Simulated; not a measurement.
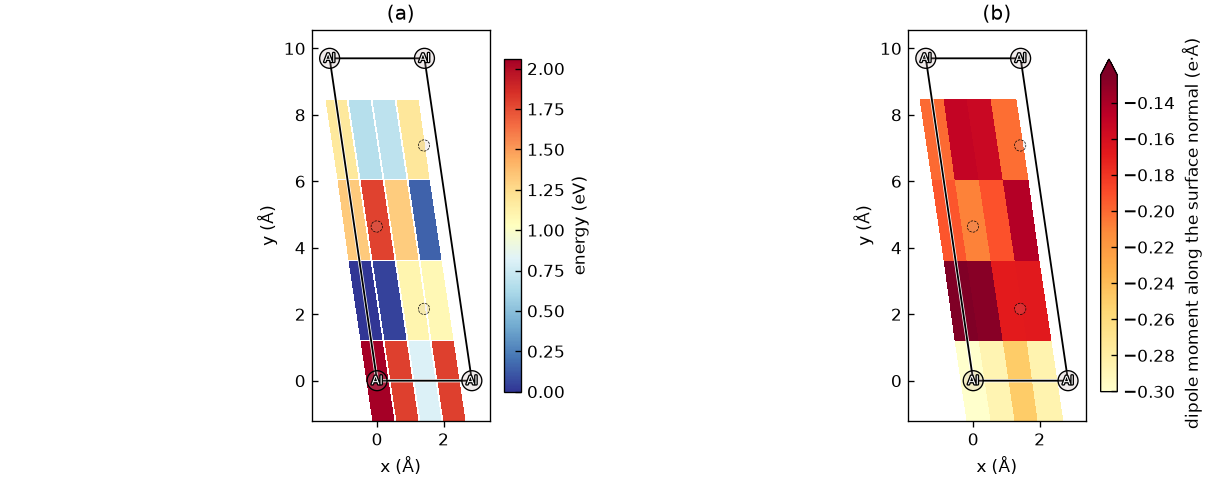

C on an Al(101) slab cut from the P6_3/mmc phase, its upper half relaxed before the scan (9 atoms of substrate and one adsorbate in a 1 × 1 cell). C is moved over the surface cell; relaxed at each place: the height of the adsorbate's atoms; substrate rigid; the origin of the map has the adsorbate above Al9. Places are given modulo a cell vector. The map is drawn in real space over the plane of the surface. The scan uses a 4 × 4 grid. All energies are given in eV relative to the lowest grid point. The relaxed height changes by up to 1.7 Å between neighbouring points. With one adsorbate in each 1 × 1 cell, its nearest image is 2.9 Å away, so neighbouring adsorbates interact. Computed with an electronic-structure code, DFT PBE, scalar-relativistic, plane waves, PAW. Settings: cutoff 420 eV, k-mesh 9×3×1, gaussian smearing 0.1 eV, no spin polarisation.

Panel (a) is the energy and panel (b) the computed dipole moment along the surface normal on the same grid.

Drawn: one coloured cell a grid point, labelled circles for the atoms of the top layer and small ones for the second layer, the outline of one cell of the plane.

> How does the dipole moment along the surface normal vary over the map, and what is it at the lowest grid point?

It runs from −0.30 e·Å at the top site over a surface Al atom, (0/4, 0/4) of the cell vectors to −0.12 e·Å at (0/4, 1/4) of the cell vectors [nearest 1 Al at 1.88 Å]. At the lowest grid point, (0/4, 1/4) of the cell vectors [nearest 1 Al at 1.88 Å], it is −0.12 e·Å.

| second ↓, first → | 0/4 | 1/4 | 2/4 | 3/4 |
| --- | --- | --- | --- | --- |
| 3/4 | −0.20 | −0.15 | −0.15 | −0.20 |
| 2/4 | −0.19 | −0.21 | −0.19 | −0.14 |
| 1/4 | −0.12 | −0.13 | −0.17 | −0.17 |
| 0/4 | −0.30 | −0.29 | −0.25 | −0.29 |

PAW datasets: the set soft_1.

The run behind this (10 atoms in its input) took 38 min of wall time on one thread of Arm Neoverse N1. Command: `dft run input.yaml --threads 1 --pin off --max-ram 3072MiB --backend cpu --events-out ev --progress --plain --runs-dir out`. The host was shared, so the time is rough. The program was a development build.
